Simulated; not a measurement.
# Electron bands of CdCl₂

A single layer of CdCl₂ with a square cell, 2.9 Å from its lowest to its highest nuclei; a = 4.075 Å in the plane. These bands were computed with PBE (a plane-wave cutoff of 420 eV and 6 × 6 × 1 k-points). Zero is the top of the valence band.

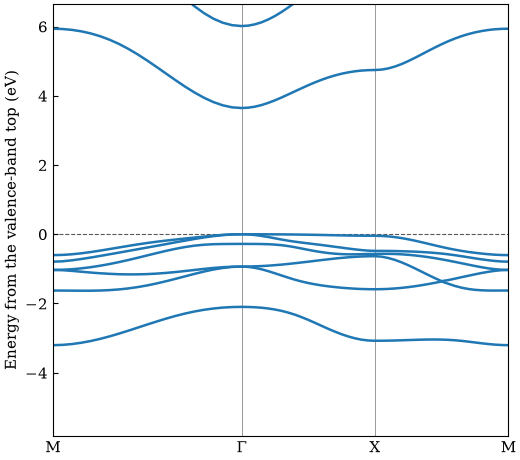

## Exercises

1. Where on the path is the highest filled state?
2. Where does the lowest empty state lie?
3. Is the gap on this path direct, and how large is it?

## Answers

1. At Γ.
2. At Γ.
3. Direct, 3.65 eV.

PBE as a rule gives too small a gap, so the measured one is probably larger. The run leaves out spin–orbit coupling, which splits some of these bands by up to a few tenths of an eV.

Run time: 3.8 s on 4 threads of Intel Xeon Platinum 8488C (Sapphire Rapids), shared host (SCF and bands, PBE, CdCl2, 3 atoms, k-mesh 6×6×1, cutoff 420 eV).
